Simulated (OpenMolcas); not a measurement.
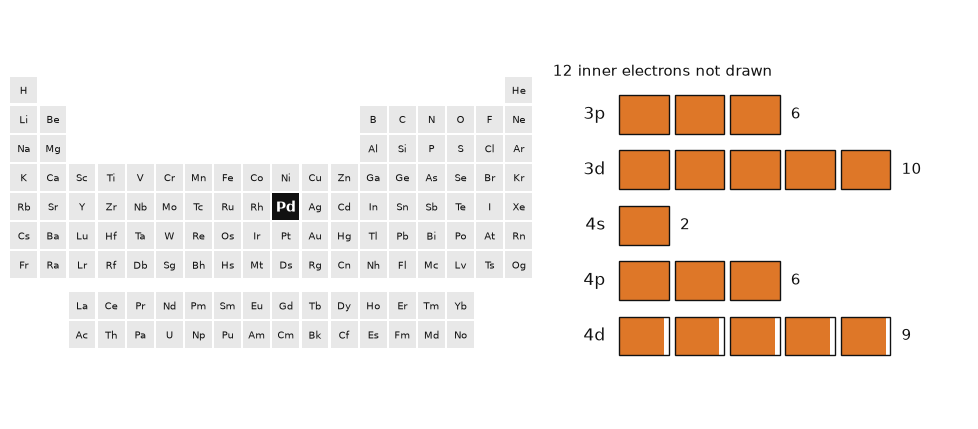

Figure 1. Left, the place of palladium in the periodic table; right, the outer shells of the leading configuration of the lowest level: a box for each of the 2l + 1 orbitals, shaded by the share of the shell that is filled, with the electron count at the right.

**Multiconfigurational calculation for Pd⁺**

System: Pd⁺.
Method: state-averaged SS-CASPT2, IPEA shift 0.25, imaginary shift 0.1 hartree, active space 9 electrons in the shells 4d 5s, basis ANO-RCC-VTZP, DKH2 scalar Hamiltonian, spin-orbit coupling by RASSI with atomic mean-field integrals (OpenMolcas).

**Input file**
```
&GATEWAY
Coord
1

Pd 0.0 0.0 0.0
Basis=ANO-RCC-VTZP
Group=XYZ
NoMove
AngMom=0.0 0.0 0.0
AMFI
&SEWARD
&RASSCF
FileOrb=start.orb
Symmetry=1
Spin=2
nActEl=9 0 0
Inactive=9 9
Ras2=6 0
CIRoot=29 29 1
SDav=70
CIMx=300
Iter=120 100
PrWF=0.3
OrbListing=Nothing
MaxOrb=0
Atom
>>> COPY $Project.JobIph JOB001
&RASSCF
FileOrb=start.orb
Symmetry=1
Spin=4
nActEl=9 0 0
Inactive=9 9
Ras2=6 0
CIRoot=20 20 1
SDav=20
CIMx=300
Iter=120 100
PrWF=0.3
OrbListing=Nothing
MaxOrb=0
Atom
CIOnly
>>> COPY $Project.JobIph JOB002
&RASSI
NrOfJobIphs=2 29 10
1 2 3 4 5 6 7 8 9 10 11 12 13 14 15 16 17 18 19 20 21 22 23 24 25 26 27
28 29
1 2 3 4 5 6 7 8 9 10
IphNames
JOB001
JOB002
EJob
SpinOrbit
DIPRint=1.0
SOCoupling=1000.0
Subsets=2
MEES
Property=10
'ANGMOM' 1 'ANGMOM' 2 'ANGMOM' 3 'MLTPL  1' 1 'MLTPL  1' 2 'MLTPL  1' 3
'AMFI' 1 'AMFI' 2 'AMFI' 3 'MLTPL  2' 6
SOProperty=3
'ANGMOM' 1 'ANGMOM' 2 'ANGMOM' 3
>>> COPY JOB001 $Project.JobIph
&CASPT2
Multistate=29 1 2 3 4 5 6 7 8 9 10 11 12 13 14 15 16 17 18 19 20 21 22
23 24 25 26 27 28 29
Frozen=9 9
IPEA=0.25
Imaginary=0.1
MaxIter=60
WThr=0.0 0.3 0.05
PrWF=0.5
NoMix
>>> COPY JOB002 $Project.JobIph
&CASPT2
Multistate=10 1 2 3 4 5 6 7 8 9 10
Frozen=9 9
IPEA=0.25
Imaginary=0.1
MaxIter=60
WThr=0.0 0.3 0.05
PrWF=0.5
NoMix
```

The file start.orb holds starting orbitals from an earlier step. A driver script formed the levels outside the program, from RASSI's spin-orbit matrix and the CASPT2 energies (for multi-state variants, the effective Hamiltonian), averaged over the components of each term or state. The log and the time are those of the CASPT2 step.

Hardware: 1 thread of Arm Neoverse V1, 24 GiB of memory available, shared host.

Run as:
```bash
OMP_NUM_THREADS=1 MOLCAS_MEM=1689 MOLCAS_PROJECT=a pymolcas a.inp > a.log  # once for each step of the input, in one work folder
```

**The program's output (extracts)**
```
--- CASPT2 ---
Orbital specifications:
      -----------------------

      Symmetry species                           1   2
                                                ag  au
      Frozen orbitals                            9   9
      Inactive orbitals                          0   0
      Active orbitals                            6   0
      Secondary orbitals                        21  23
      Deleted orbitals                           0   0
      Number of basis functions                 36  32
Type of calculation                        MS-CASPT2
      Fock operator                              state-specific
      IPEA shift                                 0.25
      Real shift                                 0.00
      Imaginary shift                            0.10
      The input orbitals will be transformed to quasi-canonical
Reference energy:       -5041.6538947040
      E2 (Non-variational):      -0.3161456893
      Shift correction:          -0.0003963276
      E2 (Variational):          -0.3165420169
      Total energy:           -5041.9704367209
      Residual norm:              0.0000008697
      Reference weight:           0.92369
      Contributions to the CASPT2 correlation energy
      Active & Virtual Only:         -0.3161456893
      One Inactive Excited:           0.0000000000
      Two Inactive Excited:           0.0000000000
Reference energy:       -5041.6538947040
      E2 (Non-variational):      -0.3161315936
      Shift correction:          -0.0003959092
      E2 (Variational):          -0.3165275028
      Total energy:           -5041.9704222069
      Residual norm:              0.0000005003
      Reference weight:           0.92371
      Contributions to the CASPT2 correlation energy
      Active & Virtual Only:         -0.3161315936
      One Inactive Excited:           0.0000000000
      Two Inactive Excited:           0.0000000000
::    CASPT2 Root  1     Total energy:  -5041.97043672
::    CASPT2 Root  2     Total energy:  -5041.97042221
::    CASPT2 Root  3     Total energy:  -5041.97043841
::    CASPT2 Root  4     Total energy:  -5041.97042636
::    CASPT2 Root  5     Total energy:  -5041.97043770
::    CASPT2 Root  6     Total energy:  -5041.82195663
::    CASPT2 Root  7     Total energy:  -5041.82146898
::    CASPT2 Root  8     Total energy:  -5041.82186727
::    CASPT2 Root  9     Total energy:  -5041.82176185
::    CASPT2 Root 10     Total energy:  -5041.82141465
::    CASPT2 Root 11     Total energy:  -5041.82104344
::    CASPT2 Root 12     Total energy:  -5041.82087925
::    CASPT2 Root 13     Total energy:  -5041.79053980
::    CASPT2 Root 14     Total energy:  -5041.79054772
::    CASPT2 Root 15     Total energy:  -5041.79054552
::    CASPT2 Root 16     Total energy:  -5041.79055212
::    CASPT2 Root 17     Total energy:  -5041.79055217
::    CASPT2 Root 18     Total energy:  -5041.77570282
::    CASPT2 Root 19     Total energy:  -5041.77570283
::    CASPT2 Root 20     Total energy:  -5041.77570278
::    CASPT2 Root 21     Total energy:  -5041.76040493
::    CASPT2 Root 22     Total energy:  -5041.76131030
::    CASPT2 Root 23     Total energy:  -5041.76065390
::    CASPT2 Root 24     Total energy:  -5041.76226659
::    CASPT2 Root 25     Total energy:  -5041.76219049
::    CASPT2 Root 26     Total energy:  -5041.76137864
::    CASPT2 Root 27     Total energy:  -5041.76190214
::    CASPT2 Root 28     Total energy:  -5041.76163313
::    CASPT2 Root 29     Total energy:  -5041.76094053
::    MS-CASPT2 Root  1     Total energy:  -5041.97080740
--- CASPT2 ---
Orbital specifications:
      -----------------------

      Symmetry species                           1   2
                                                ag  au
      Frozen orbitals                            9   9
      Inactive orbitals                          0   0
      Active orbitals                            6   0
      Secondary orbitals                        21  23
      Deleted orbitals                           0   0
      Number of basis functions                 36  32
Type of calculation                        MS-CASPT2
      Fock operator                              state-specific
      IPEA shift                                 0.25
      Real shift                                 0.00
      Imaginary shift                            0.10
      The input orbitals will be transformed to quasi-canonical
Reference energy:       -5041.5876838524
      E2 (Non-variational):      -0.2563868901
      Shift correction:          -0.0001962758
      E2 (Variational):          -0.2565831659
      Total energy:           -5041.8442670182
      Residual norm:              0.0000002525
      Reference weight:           0.94218
      Contributions to the CASPT2 correlation energy
      Active & Virtual Only:         -0.2563868901
      One Inactive Excited:           0.0000000000
      Two Inactive Excited:           0.0000000000
Reference energy:       -5041.5876838524
      E2 (Non-variational):      -0.2577095765
      Shift correction:          -0.0002013827
      E2 (Variational):          -0.2579109592
      Total energy:           -5041.8455948116
      Residual norm:              0.0000001246
      Reference weight:           0.94144
      Contributions to the CASPT2 correlation energy
      Active & Virtual Only:         -0.2577095765
      One Inactive Excited:           0.0000000000
      Two Inactive Excited:           0.0000000000
::    CASPT2 Root  1     Total energy:  -5041.84426702
::    CASPT2 Root  2     Total energy:  -5041.84559481
::    CASPT2 Root  3     Total energy:  -5041.84440771
::    CASPT2 Root  4     Total energy:  -5041.84534486
::    CASPT2 Root  5     Total energy:  -5041.84559245
::    CASPT2 Root  6     Total energy:  -5041.84431836
::    CASPT2 Root  7     Total energy:  -5041.84555050
::    CASPT2 Root  8     Total energy:  -5041.79713775
::    CASPT2 Root  9     Total energy:  -5041.79713764
::    CASPT2 Root 10     Total energy:  -5041.79713768
::    MS-CASPT2 Root  1     Total energy:  -5041.84589628
::    MS-CASPT2 Root  2     Total energy:  -5041.84557498
::    MS-CASPT2 Root  3     Total energy:  -5041.84552827
::    MS-CASPT2 Root  4     Total energy:  -5041.84522936
::    MS-CASPT2 Root  5     Total energy:  -5041.84437275
::    MS-CASPT2 Root  6     Total energy:  -5041.84433344
::    MS-CASPT2 Root  7     Total energy:  -5041.84415296
::    MS-CASPT2 Root  8     Total energy:  -5041.79713669
::    MS-CASPT2 Root  9     Total energy:  -5041.79713503
::    MS-CASPT2 Root 10     Total energy:  -5041.79712903
```

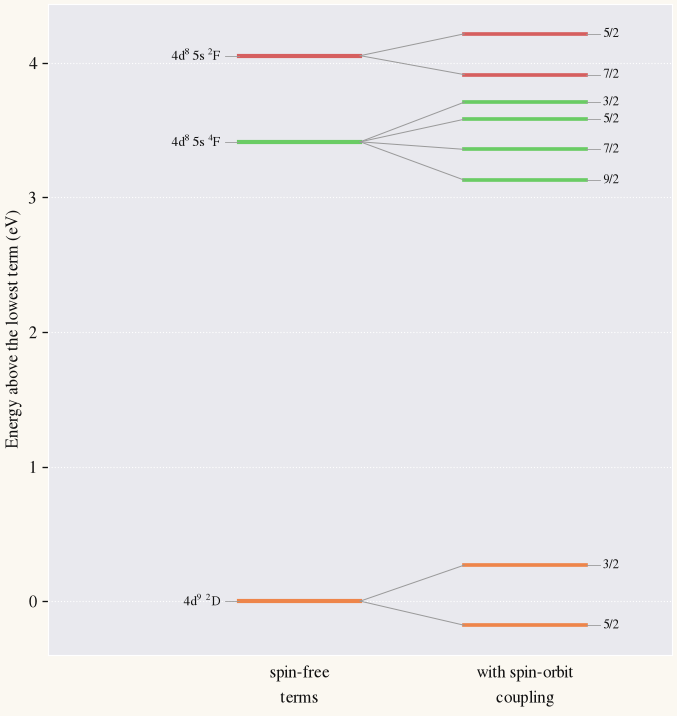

Figure 2. Terms of Pd⁺ (palladium, Z = 46) without and with spin-orbit coupling; numbers at the right are J. 4d⁹ ²D (at 0) splits over 0.447 eV into J = 5/2, 3/2 from the bottom up (inverted); 4d⁸ 5s ⁴F (at 3.41 eV) splits over 0.579 eV into J = 9/2, 7/2, 5/2, 3/2 from the bottom up (inverted); 4d⁸ 5s ²F (at 4.05 eV) splits over 0.303 eV into J = 7/2, 5/2 from the bottom up (inverted). The ground level lies 0.179 eV below the lowest term.

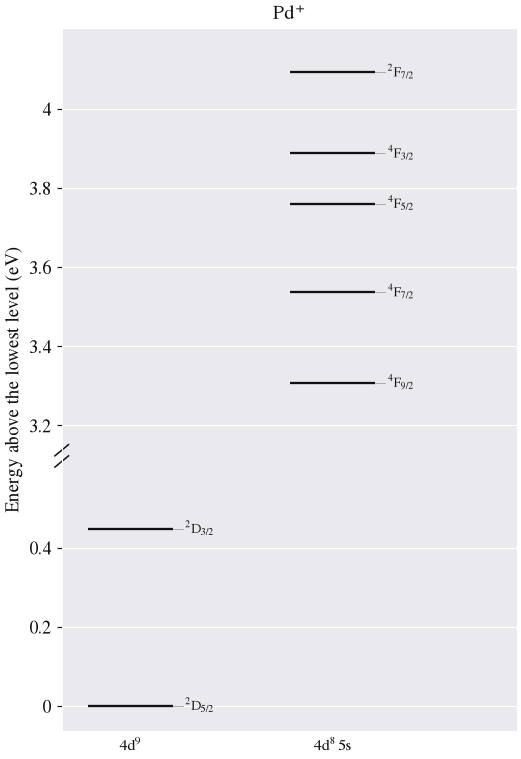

Figure 3. Level diagram of Pd⁺ (palladium, Z = 46). The lowest level is 4d⁹ ²D₅/₂. The first excited level, 4d⁹ ²D₃/₂, lies at 0.447 eV. All levels drawn have even parity, so no electric dipole line joins them. The leading LS term holds 96 % of a level on average, 100 % of the ground level. The ground level has g = 1.200. Spin-orbit coupling puts the ground level 0.179 eV below the lowest spin-free term.

```
Configuration  Level  E (eV)
          4d⁹  ²D₅/₂       0
          4d⁹  ²D₃/₂  0.4470
       4d⁸ 5s  ⁴F₉/₂   3.308
       4d⁸ 5s  ⁴F₇/₂   3.536
       4d⁸ 5s  ⁴F₅/₂   3.760
       4d⁸ 5s  ⁴F₃/₂   3.887
       4d⁸ 5s  ²F₇/₂   4.092
```

**Key numbers**

| quantity | value |
| --- | --- |
| outcome | converged; degenerate states are split by up to 409 cm⁻¹ |
| lowest level | 4d⁹ ²D₅/₂ |
| first excited level | 4d⁹ ²D₃/₂, 3,605 cm⁻¹ (measured: 3,539) |
| energy of the lowest spin-free term | −5041.97043 hartree |
| energy of the lowest spin-orbit level | −5041.97702 hartree |
| CASPT2 correlation energy | −0.3165 hartree |
| largest spread among components of a term | 408.6 cm⁻¹ |
| lowest reference weight | 0.924 |
| wall time | 6.5 s |

**Notes**

The components of ²G, which symmetry makes degenerate, are split by 409 cm⁻¹ in CASPT2, and those of 2 more by over 50 cm⁻¹. This is an artefact; the levels of such states rest on averages and are uncertain by about as much. The run is of multi-state type; this report uses its single-state energies. Limits: single d shell misplaces d against s configurations; spin-free states above about 59,000 cm⁻¹ are left out of the spin-orbit step; only configurations of the active space are included.
